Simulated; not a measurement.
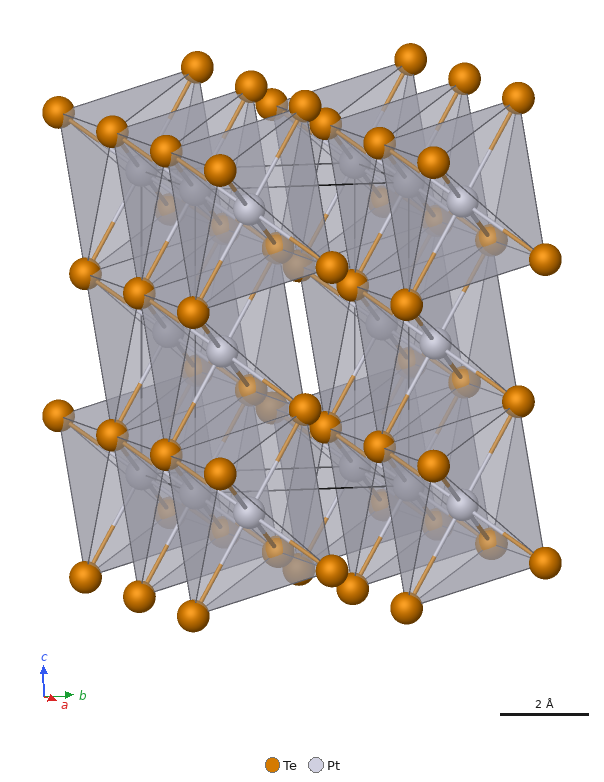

Figure 1. The structure as given in the input (polyhedral view of the cell of the calculation, repeated 2 × 1 × 1, seen slightly off an axis; polyhedra are completed across the faces of the cell). An atom can appear more than once, as a periodic image.

**Run report: PtTe$_{2}$, single-point calculation**

System: PtTe$_{2}$ (P-3m1, 6 atoms in the cell).
Method: DFT PBEsol, scalar-relativistic, plane waves, PAW, PAW set soft_1, no spin polarisation.

The structure derives from an entry of the Crystallography Open Database.

Input file:
```yaml
crystal:
  lattice:
    - [-4.0443793857, 0.0, 0.0]
    - [0.0, 0.0, -5.1375616352]
    - [1.0e-10, -7.005070581, 0.0]
  atoms:
    - { symbol: Te, position: [0.5, 0.7379724809, 0.1666666667] }
    - { symbol: Te, position: [0.0, 0.7379724809, 0.6666666667] }
    - { symbol: Te, position: [0.0, 0.2620275191, 0.3333333333] }
    - { symbol: Te, position: [0.5, 0.2620275191, 0.8333333333] }
    - { symbol: Pt, position: [0.0, 1.0, 0.0] }
    - { symbol: Pt, position: [0.5, 1.0, 0.5] }
basis:
  ecutwfc: 420
kpoints:
  mp_grid: { grid: [10, 8, 6] }
hamiltonian:
  xc: pbesol
  pseudopotentials: { kind: paw, paw: { folder: soft_1 } }
scf:
  occupations: { method: gaussian, width: 0.15 }
output:
  forces: true
  stress: true
  eigenvalues: true
  write_density: true
  write_potential: true
  elf: true
  volumetric_format: npy
```

Hardware: 4 threads of Arm Neoverse V1, 24 GiB of memory available, shared host.

Command:
```bash
dft run input.yaml --threads 4 --pin off --max-ram 8192MiB --backend cpu --events-out ev --progress --plain --runs-dir out
```

Output:
```
Warning: [file] the record states the generating functional pbe (its physics header spells it `PBE`), which answers neither for hamiltonian.xc's functional nor for the pbesol family's — results may be inconsistent (PPs are generated against a specific XC)
Warning: [file] the record states the generating functional pbe (its physics header spells it `PBE`), which answers neither for hamiltonian.xc's functional nor for the pbesol family's — results may be inconsistent (PPs are generated against a specific XC)
Engine: dft, aarch64-unknown-linux-gnu
Pseudopotentials: kind: paw
Pseudopotential: Te, paw, valence charge 16, recommended cutoff 420 eV (normal), [file]
Pseudopotential: Pt, paw, valence charge 18, recommended cutoff 420 eV (normal), [file]
Functional definition: PBEsol
  exchange = pbesol_x
  correlation = pbesol_c
Crystal: 6 atoms, lattice volume = 145.553 Å³
Basis set: ecut = 420 eV, 2823 PW (Γ), exchange–correlation on 60×72×96 points (8 copies of the dense FFT grid, shifted against one another)
Bands: 60, of which v1, the nominal top of the filled ones, is band 50 counted from 1 (49 counted from 0)
Symmetry: 8 space group operations
Space group: P-3m1 (ITA 164), of the structure as read, at distance tolerance 5.3e-5 Å
k-points: 156 of 480
Non-local potential: Te, projectors of the file, l = 0: 2, l = 1: 2, l = 2: 2, l = 3: 1
Non-local potential: Pt, projectors of the file, l = 0: 3, l = 1: 2, l = 2: 2, l = 3: 1
PAW form: soft (Blöchl's): semilocal exchange-correlation on the pseudo side does not see the compensation charge
PAW frozen core: Te, regenerated for the run's functional, and the local potential with it (the file was generated under x = pbe(κ = 0.804, μ = 0.2195149727645171), c = pbe(β = 0.06672455060314922))
PAW frozen core: Pt, regenerated for the run's functional, and the local potential with it (the file was generated under x = pbe(κ = 0.804, μ = 0.2195149727645171), c = pbe(β = 0.06672455060314922))
PAW one-centre angular grid: Te, 590 points (default); XC on 64 Gauss nodes
PAW one-centre angular grid: Pt, 590 points (default); XC on 64 Gauss nodes
Initial density: superposition of atomic densities (chi_scale 0.1, normalization cell, long waves kept (reshape's long-wave potential 0.00 eV rms))
Initial wavefunctions: pseudopotential atomic-orbital guess
Functional: x = pbesol(κ = 0.804, μ = 0.12345679012345678), c = pbesol(β = 0.046)
SCF iter   1: F=—  HF=-52381.726390 eV  |F-HF|=—  |Δ(HF+E_count)|=         —  Δρ=7.89e-2  dr2=1.21e1  ethr=3.10e-3  ⟨swp⟩=8.6  Hψ=38583  notcnv=0
preconditioner: auto → Kerker (q_TF=auto, 2.563 Å⁻¹)  [metal: Δε(μ)=0.010 eV  Ē_g=8.756 eV  σ=0.150 eV  W_gap=0.04  n_scr=38 (ndim 8)  ℏωp=20.4 eV  f_vac=0.004  D(μ)=1.46/eV (n_scr^D=4)]
SCF iter   2: F=—  HF=-52380.071828 eV  |F-HF|=—  |Δ(HF+E_count)|=    1.65e0  Δρ=3.64e-2  dr2=2.65e0  ethr=3.10e-3  ⟨swp⟩=2.2  Hψ=13913  notcnv=0  defer=485
SCF iter   3: F=—  HF=-52379.650293 eV  |F-HF|=—  |Δ(HF+E_count)|=   4.22e-1  Δρ=5.38e-3  dr2=3.68e-2  ethr=2.65e-3  ⟨swp⟩=2.0  Hψ=12180  notcnv=0  defer=488
SCF iter   4: F=—  HF=-52379.648488 eV  |F-HF|=—  |Δ(HF+E_count)|=   1.81e-3  Δρ=6.17e-4  dr2=6.49e-4  ethr=3.68e-5  ⟨swp⟩=2.9  Hψ=18190  notcnv=0  defer=487
SCF iter   5: F=—  HF=-52379.648501 eV  |F-HF|=—  |Δ(HF+E_count)|=   1.34e-5  Δρ=1.98e-4  dr2=1.33e-4  ethr=6.49e-7  ⟨swp⟩=2.9  Hψ=16548  notcnv=0  defer=487
SCF iter   6: F=—  HF=-52379.648482 eV  |F-HF|=—  |Δ(HF+E_count)|=   1.97e-5  Δρ=7.08e-5  dr2=1.80e-5  ethr=1.33e-7  ⟨swp⟩=2.1  Hψ=13000  notcnv=0  defer=487
SCF iter   7: F=—  HF=-52379.648470 eV  |F-HF|=—  |Δ(HF+E_count)|=   1.19e-5  Δρ=2.84e-5  dr2=2.07e-6  ethr=1.80e-8  ⟨swp⟩=2.9  Hψ=16068  notcnv=0  defer=487
SCF iter   8: F=—  HF=-52379.648470 eV  |F-HF|=—  |Δ(HF+E_count)|=   1.40e-7  Δρ=9.51e-6  dr2=2.66e-7  ethr=2.07e-9  ⟨swp⟩=2.9  Hψ=16193  notcnv=0  defer=487
SCF iter   9: F=-52379.648470 eV  HF=-52379.648470 eV  |F-HF|=1.04e-9  |Δ(HF+E_count)|=   1.75e-8  Δρ=3.57e-6  dr2=2.94e-8  ethr=1.00e-10  ⟨swp⟩=16.8  Hψ=68043  notcnv=0
SCF 1 converged in 9 iterations: F = -52379.648470 eV  dr2 = 2.94e-8
  greatest PAW one-centre occupation: 1.000 electrons in one spin orbital (limit 2), on the Pt atom at site 5 (counted from 0), in its partial waves of l = 0
SCF converged after 9 iterations
Free energy (F): -52379.648470 eV
Harris-Foulkes:  -52379.648470 eV  (|F-HF|=1.04e-9)
Internal energy: -52379.619548 eV  (E = F + TS)
E sigma→0 (E₀):  -52379.634009 eV
Entropy (-TS):   -0.028922 eV (-4.820 meV/atom)
Fermi energy:    13.753049 eV
--- Per-component energies (eV) ---
  E_band       = -1395.522595
  E_kinetic    = 1888.219548
  E_local      = -10227.489534  (includes V_loc(G=0)·N_el)
  E_nonlocal   = 684.156300
  E_hartree    = 4717.255910
  E_xc         = -951.882317
  E_vxc        = -954.374333  (∫ρ·V_xc dr)
  E_paw        = -37063.563137  (= ΣΔE_a)
  E_vpaw       = -2220.562054  (= ΣTr[D̂ρ^β])
  E_aug_tail   = 0.002510  (compensation charges beyond the density's cutoff)
  E_ewald      = -11428.392135
  E_core_change = 2.073307  (= ΣΔE_core)
  E_smearing   = -0.028922  (= −TS)
  E_closure    = 0.000000  (closes the sum)
  Σ components = -52379.648470   (vs F -52379.648470, Δ=0.00e0)
--- Forces (eV/Å), atoms counted from 1 ---
  atom   1  Te    -0.00000000     0.00250469    -0.00739711
  atom   2  Te    -0.00000000     0.00250469    -0.00739711
  atom   3  Te     0.00000000    -0.00250469     0.00739711
  atom   4  Te     0.00000000    -0.00250469     0.00739711
  atom   5  Pt     0.00000000     0.00000000     0.00000000
  atom   6  Pt    -0.00000000     0.00000000     0.00000000
  max |Σ_I F_I| component: 1.73e-18 eV/Å
--- Stress (GPa, compression-positive) ---
        0.007748       0.000000       0.000000
        0.000000      -0.031474      -0.020278
        0.000000      -0.020278       0.046590
  P = ⅓ Tr σ = 0.0076 GPa (0.076 kbar)
--- Band table (eV; the first three rows and the last of 156) ---
  k-point 0: bands = ["-85.4538", "-85.4538", "-39.6071", "-39.6040", "-39.6037", "-39.6029", "-39.5101", "-39.5099", "-23.7311", "-23.7305", "-23.7293", "-23.7272", "-23.7189", "-23.7173", "-23.7153", "-23.7115", "-23.7096", "-23.7094", "-23.7092", "-23.7090", "-23.7088", "-23.7085", "-23.7064", "-23.7062", "-23.7031", "-23.7025", "-23.7023", "-23.7007", "-0.3499", "1.5702", "1.9752", "3.1953", "6.9908", "7.0686", "8.0321", "8.0327", "8.7056", "8.9829", "10.0221", "10.0222", "10.0250", "10.2473", "10.3232", "10.3720", "10.4065", "10.8901", "11.1124", "13.2700", "13.2703", "13.8852", "14.6687", "14.6693", "15.3571", "16.3011", "16.4001", "17.6371", "17.9255", "19.1457", "19.3054", "19.5633"]
  k-point 1: bands = ["-85.4538", "-85.4538", "-39.6069", "-39.6042", "-39.6037", "-39.6029", "-39.5101", "-39.5099", "-23.7305", "-23.7304", "-23.7293", "-23.7269", "-23.7188", "-23.7173", "-23.7154", "-23.7123", "-23.7099", "-23.7091", "-23.7089", "-23.7087", "-23.7086", "-23.7082", "-23.7065", "-23.7063", "-23.7032", "-23.7030", "-23.7023", "-23.7009", "-0.2743", "1.2365", "2.2374", "3.1472", "7.0782", "7.2950", "8.0740", "8.0977", "8.6664", "8.7796", "9.5938", "9.9546", "9.9585", "9.9855", "10.2897", "10.7460", "10.8566", "11.0191", "11.1822", "12.7218", "13.0087", "14.0886", "14.1842", "14.8941", "15.5847", "16.3227", "16.8636", "17.6025", "18.3024", "19.2358", "19.4381", "19.4864"]
  k-point 2: bands = ["-85.4538", "-85.4538", "-39.6063", "-39.6048", "-39.6035", "-39.6031", "-39.5101", "-39.5100", "-23.7302", "-23.7296", "-23.7291", "-23.7267", "-23.7185", "-23.7174", "-23.7155", "-23.7138", "-23.7099", "-23.7091", "-23.7087", "-23.7085", "-23.7079", "-23.7075", "-23.7067", "-23.7067", "-23.7041", "-23.7037", "-23.7021", "-23.7013", "-0.0525", "0.7486", "2.5525", "3.0125", "7.3316", "7.8341", "8.1916", "8.2772", "8.3684", "8.5429", "9.1598", "9.7018", "9.8033", "9.8964", "10.2752", "10.7016", "11.2055", "11.2862", "11.8776", "11.9234", "12.4724", "13.4539", "14.6386", "15.3244", "15.6289", "16.0984", "17.5372", "17.6215", "18.5352", "19.3575", "19.9186", "19.9472"]
  k-point 155: bands = ["-85.4538", "-85.4538", "-39.6063", "-39.6063", "-39.6044", "-39.6044", "-39.5099", "-39.5099", "-23.7262", "-23.7262", "-23.7232", "-23.7232", "-23.7224", "-23.7224", "-23.7114", "-23.7114", "-23.7110", "-23.7110", "-23.7102", "-23.7102", "-23.7076", "-23.7076", "-23.7049", "-23.7049", "-23.7042", "-23.7042", "-23.7033", "-23.7033", "1.6568", "1.6568", "2.1663", "2.1663", "6.5276", "6.5276", "7.8848", "7.8848", "8.3731", "8.3731", "9.3535", "9.3535", "10.3030", "10.3030", "10.3748", "10.3748", "10.5499", "10.5499", "11.4099", "11.4099", "13.0557", "13.0557", "14.1076", "14.1076", "15.1314", "15.1314", "18.0947", "18.0947", "18.1668", "18.1668", "20.2951", "20.2951"]
```

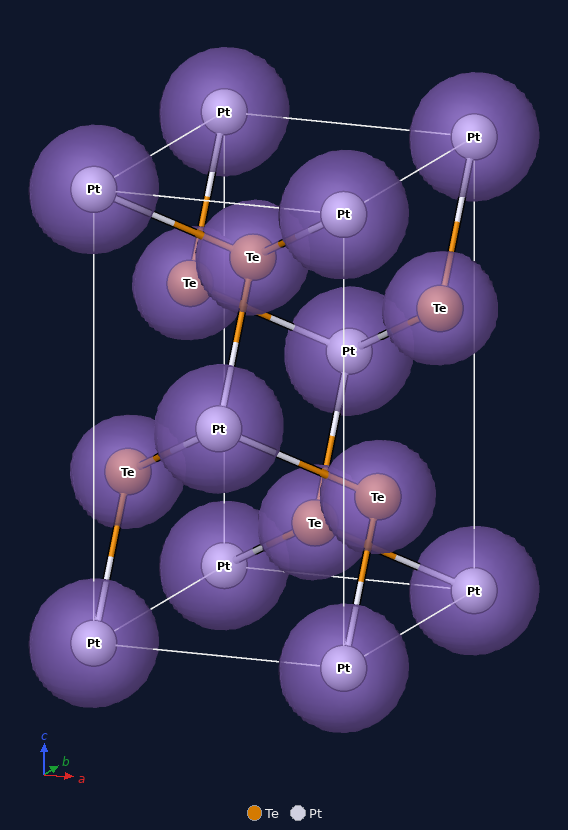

Figure 2. Isosurface of the valence charge density (pseudo) at 1 e/Å³ (purple), seen slightly off an axis. Sticks mark near contacts. The outline is the calculation cell. At this value the density breaks into separate islands; it holds about 70 % of the electrons treated as valence (semicore included). It is pinched off along the Te–Pt (2.70 Å) contacts. On the grid the lowest density along these lines, outside the cores, is 0.48 e/Å³ (Te–Pt, 2.70 Å). Core electrons are frozen (PAW), so the fields are smoothed inside the atomic spheres.

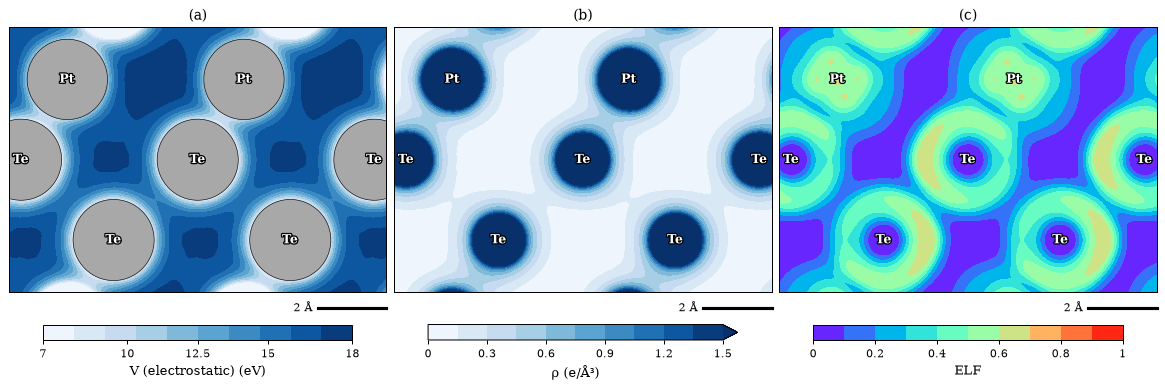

Figure 3. (a) electrostatic potential (local pseudopotential plus Hartree) felt by an electron; (b) valence electron density; (c) ELF on the (100) plane of the calculation cell. Grey discs, where drawn, cover atomic cores. Atoms in the plane: Te and Pt. Te–Pt (2.70 Å): the density is about 0.48 e/Å³ at the midpoint; the ELF is about 0.50 at the midpoint. Away from the nuclei the density in this plane falls to 0.02 e/Å³ at its lowest. The strong features right at Pt lie inside the PAW spheres (semicore, d or f shells) and say nothing about bonding. Outside the cores the potential energy rises away from the atoms and is highest about 2.6 Å from the nearest atoms; outside the discs it spans about 11 eV, and its zero is arbitrary.

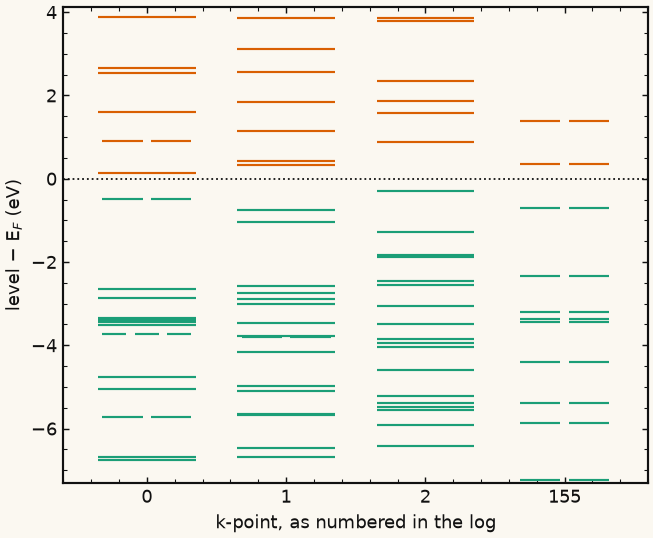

Figure 4. Kohn–Sham levels near the Fermi level (dotted) at the few k-points that the log prints; levels within 0.02 eV of each other stand side by side. The system is metallic on the full mesh.

Results in brief:

- outcome: converged
- space group (tolerance 0.01 Å): P-3m1 (164)
- electrons treated: 100
- free energy: −52379.6485 eV
- Fermi energy: 13.753 eV
- gap on the k-point mesh: none (metallic)
- pressure: 0.01 GPa
- largest force (length of the vector): 0.008 eV/Å
- wall time: 34 s (CPU time 2.2 min)
- peak memory: 1.1 GiB

Notes:

The program warns: the PAW datasets were made with another functional. Spin–orbit coupling is left out, which matters for Pt.
